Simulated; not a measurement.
**Single-point calculation, with input and output: Ga3N**

- system: Ga3N (Pm-3m, 4 atoms in the cell)
- method: DFT, PBE, dispersion d4, plane waves, PAW, no spin polarisation

The structure was made by swapping elements on the sites of another compound; it need not be a known phase. Figures and captions count atoms from 1; the log counts them from 0 in places.

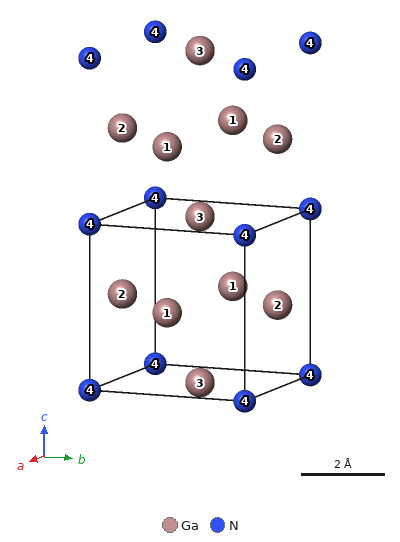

*The input geometry (ball-and-stick view of the cell of the calculation, repeated 1 × 1 × 2, seen slightly off an axis; atoms are numbered from 1 in the order of the input).*

## Input file
```yaml
crystal:
  lattice:
    - [4.0604673733, 0.0, 0.0]
    - [0.0, 4.0604673733, 0.0]
    - [0.0, 0.0, 4.0604673733]
  atoms:
    - { symbol: Ga, position: [0.0, 0.5, 0.5] }
    - { symbol: Ga, position: [0.5, 0.0, 0.5] }
    - { symbol: Ga, position: [0.5, 0.5, 0.0] }
    - { symbol: "N", position: [0.0, 0.0, 0.0] }
basis:
  ecutwfc: 420
kpoints:
  mp_grid: { grid: [10, 10, 10] }
hamiltonian:
  xc: pbe
  dispersion: d4
scf:
  occupations: { method: gaussian, width: 0.1 }
output:
  forces: true
  eigenvalues: true
  stress: true
```

Run on 1 thread of an x86-64 CPU, shared host.

Command:
```bash
dft run input.yaml --threads 1 --pin off --max-ram 1331MiB --backend cpu --events-out ev --progress --plain --runs-dir out
```

## What the program printed
```
Engine: dft, x86_64-unknown-linux-gnu
Pseudopotentials: kind: paw
Pseudopotential: Ga, paw, valence charge 13, recommended cutoff 420 eV (normal), Ga.paw
Pseudopotential: N, paw, valence charge 5, recommended cutoff 420 eV (normal), N.paw
Functional definition: PBE
  parameter kappa = 0.804
  parameter beta = 0.06672455060314922
  exchange = pbe_x(kappa = kappa, mu = beta*pi^2/3)
  correlation = pbe_c(beta = beta)
Crystal: 4 atoms, lattice volume = 66.947 Å³
Basis set: ecut = 420 eV, 1357 PW (Γ), exchange–correlation on 60×60×60 points (8 copies of the dense FFT grid, shifted against one another)
Bands: 27, of which v1, the nominal top of the filled ones, is band 22 counted from 1 (21 counted from 0)
Symmetry: 48 space group operations
Space group: Pm-3m (ITA 221), of the structure as read, at distance tolerance 4.1e-5 Å
k-points: 56 of 1000
Non-local potential: Ga, projectors of the file, l = 0: 2, l = 1: 2, l = 2: 3, l = 3: 1
Non-local potential: N, projectors of the file, l = 0: 2, l = 1: 2, l = 2: 1
PAW form: soft (Blöchl's): semilocal exchange-correlation on the pseudo side does not see the compensation charge
PAW one-centre angular grid: Ga, 590 points (default); XC on 64 Gauss nodes
PAW one-centre angular grid: N, 110 points (default); XC on 64 Gauss nodes
Initial density: superposition of atomic densities (neutral atoms: chi_scale 0, normalization atom), corrected by the library's trained network
Initial wavefunctions: pseudopotential atomic-orbital guess
Functional: x = pbe(κ = 0.804, μ = 0.2195149727645171), c = pbe(β = 0.06672455060314922)
SCF iter   1: F=—  HF=-11731.289671 eV  |F-HF|=—  |Δ(HF+E_count)|=         —  Δρ=2.22e-3  dr2=2.59e-3  ethr=1.77e-3  ⟨swp⟩=5.5  Hψ=5633  notcnv=0
preconditioner: auto → Kerker (q_TF=auto, 2.544 Å⁻¹)  [metal: Δε(μ)=0.014 eV  Ē_g=14.512 eV  σ=0.100 eV  W_gap=0.08  n_scr=18 (ndim 8)  ℏωp=30.1 eV  f_vac=0.000  D(μ)=2.27/eV (n_scr^D=18)]
SCF iter   2: F=—  HF=-11731.288949 eV  |F-HF|=—  |Δ(HF+E_count)|=   7.21e-4  Δρ=1.53e-3  dr2=1.07e-3  ethr=5.90e-6  ⟨swp⟩=2.0  Hψ=2630  notcnv=0
SCF iter   3: F=—  HF=-11731.289211 eV  |F-HF|=—  |Δ(HF+E_count)|=   2.62e-4  Δρ=6.06e-4  dr2=2.47e-4  ethr=2.42e-6  ⟨swp⟩=2.0  Hψ=2651  notcnv=0
SCF iter   4: F=—  HF=-11731.289031 eV  |F-HF|=—  |Δ(HF+E_count)|=   1.80e-4  Δρ=2.44e-4  dr2=3.86e-5  ethr=5.62e-7  ⟨swp⟩=2.0  Hψ=2651  notcnv=0
SCF iter   5: F=—  HF=-11731.289049 eV  |F-HF|=—  |Δ(HF+E_count)|=   1.80e-5  Δρ=1.13e-4  dr2=5.26e-6  ethr=8.77e-8  ⟨swp⟩=2.0  Hψ=2692  notcnv=0
SCF iter   6: F=—  HF=-11731.289044 eV  |F-HF|=—  |Δ(HF+E_count)|=   5.72e-6  Δρ=2.80e-5  dr2=4.69e-7  ethr=1.20e-8  ⟨swp⟩=2.0  Hψ=2588  notcnv=0
SCF iter   7: F=-11731.289043 eV  HF=-11731.289043 eV  |F-HF|=1.65e-8  |Δ(HF+E_count)|=   1.40e-7  Δρ=4.70e-6  dr2=1.39e-8  ethr=2.27e-10  ⟨swp⟩=5.8  Hψ=6019  notcnv=0
the search or the solves at the SCF's close seem to have found levels that the self-consistency loop had missed (the run counts 1). By its estimate they hold under 1e-12 electrons; where the run keeps them, the occupations were computed again with them
SCF 1 converged in 7 iterations: F = -11731.289043 eV  dr2 = 1.39e-8
  greatest PAW one-centre occupation: 0.995 electrons in one spin orbital (limit 2), on the Ga atom at site 2 (counted from 0), in its partial waves of l = 2
```

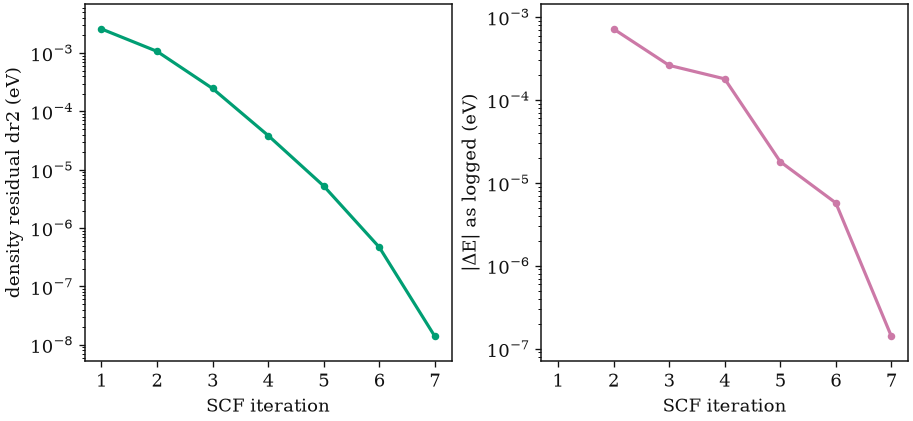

*Convergence of the self-consistent field: density residual dr2 and size of the energy change against the SCF iteration.*

The residual falls at every step.

```
SCF converged after 7 iterations
Free energy (F): -11731.289043 eV
Harris-Foulkes:  -11731.289043 eV  (|F-HF|=1.65e-8)
Internal energy: -11731.277701 eV  (E = F + TS)
E sigma→0 (E₀):  -11731.283372 eV
Entropy (-TS):   -0.011343 eV (-2.836 meV/atom)
Fermi energy:    8.531686 eV
--- Per-component energies (eV) ---
  E_band       = -132.736055
  E_kinetic    = 461.518885
  E_local      = -5634.476443  (includes V_loc(G=0)·N_el)
  E_nonlocal   = 1313.459623
  E_hartree    = 2602.860207
  E_xc         = -264.781638
  E_vxc        = -245.889492  (∫ρ·V_xc dr)
  E_paw        = -6081.527844  (= ΣΔE_a)
  E_vpaw       = -1233.077656  (= ΣTr[D̂ρ^β])
  E_aug_tail   = -0.000164  (compensation charges beyond the density's cutoff)
  E_ewald      = -4126.659284
  E_disp       = -1.671043  (pairwise vdW)
  E_smearing   = -0.011343  (= −TS)
  E_closure    = 0.000000  (closes the sum)
  Σ components = -11731.289043   (vs F -11731.289043, Δ=0.00e0)
--- Forces (eV/Å), atoms counted from 1 ---
  atom   1  Ga     0.00000000    -0.00000000     0.00000000
  atom   2  Ga     0.00000000    -0.00000000     0.00000000
  atom   3  Ga     0.00000000     0.00000000     0.00000000
  atom   4  N     -0.00000000     0.00000000     0.00000000
  max |Σ_I F_I| component: 5.59e-29 eV/Å
--- Stress (GPa, compression-positive) ---
       -8.039892      -0.000000       0.000000
       -0.000000      -8.039892       0.000000
        0.000000       0.000000      -8.039892
  P = ⅓ Tr σ = -8.0399 GPa (-80.399 kbar)
--- Band table (eV; the first three rows and the last of 56) ---
  k-point 0: bands = ["-6.4434", "-6.3991", "-6.3991", "-6.3991", "-6.2657", "-6.2657", "-6.1002", "-6.1002", "-6.1002", "-6.0421", "-6.0421", "-5.9770", "-5.9411", "-5.9411", "-5.9411", "-4.6406", "0.2708", "5.7716", "5.7716", "5.7716", "7.2797", "7.2797", "10.1836", "10.1836", "10.1836", "15.0175", "15.0341"]
  k-point 1: bands = ["-6.4334", "-6.3972", "-6.3897", "-6.3897", "-6.2640", "-6.2587", "-6.1020", "-6.1012", "-6.1012", "-6.0484", "-6.0419", "-5.9823", "-5.9534", "-5.9534", "-5.9411", "-4.5970", "0.2399", "5.1429", "5.8506", "5.8506", "7.3428", "7.9203", "10.1310", "10.1310", "10.1498", "14.5028", "14.7036"]
  k-point 2: bands = ["-6.4053", "-6.3922", "-6.3623", "-6.3623", "-6.2596", "-6.2390", "-6.1068", "-6.1044", "-6.1044", "-6.0677", "-6.0415", "-5.9973", "-5.9880", "-5.9880", "-5.9411", "-4.4754", "0.1420", "4.2660", "6.0783", "6.0783", "7.5249", "8.5029", "9.9461", "9.9461", "10.5029", "13.4626", "14.0982"]
  k-point 55: bands = ["-6.3829", "-6.3309", "-6.3309", "-6.3309", "-6.2551", "-6.2551", "-6.2551", "-6.0892", "-6.0892", "-6.0892", "-6.0609", "-6.0609", "-5.9720", "-5.9720", "-5.9720", "-3.4477", "4.1616", "4.1616", "4.1616", "4.3245", "4.6768", "4.6768", "4.6768", "11.7870", "11.7870", "11.7870", "18.4587"]
```

## Key numbers

```csv
quantity,value
outcome,converged
space group (tolerance 0.01 Å),Pm-3m (221)
electrons treated,44
free energy,−11731.2890 eV
Fermi energy,8.532 eV
gap on the k-point mesh,none (metallic)
pressure,−8.04 GPa
largest force (length of the vector),under 0.001 eV/Å
wall time,14 s
peak memory,0.4 GiB
```

## Notes

Settings chosen away from the usual ones: hamiltonian.dispersion set to d4. The cell is under a tension of 8.0 GPa at this level, so it is not at its equilibrium volume.
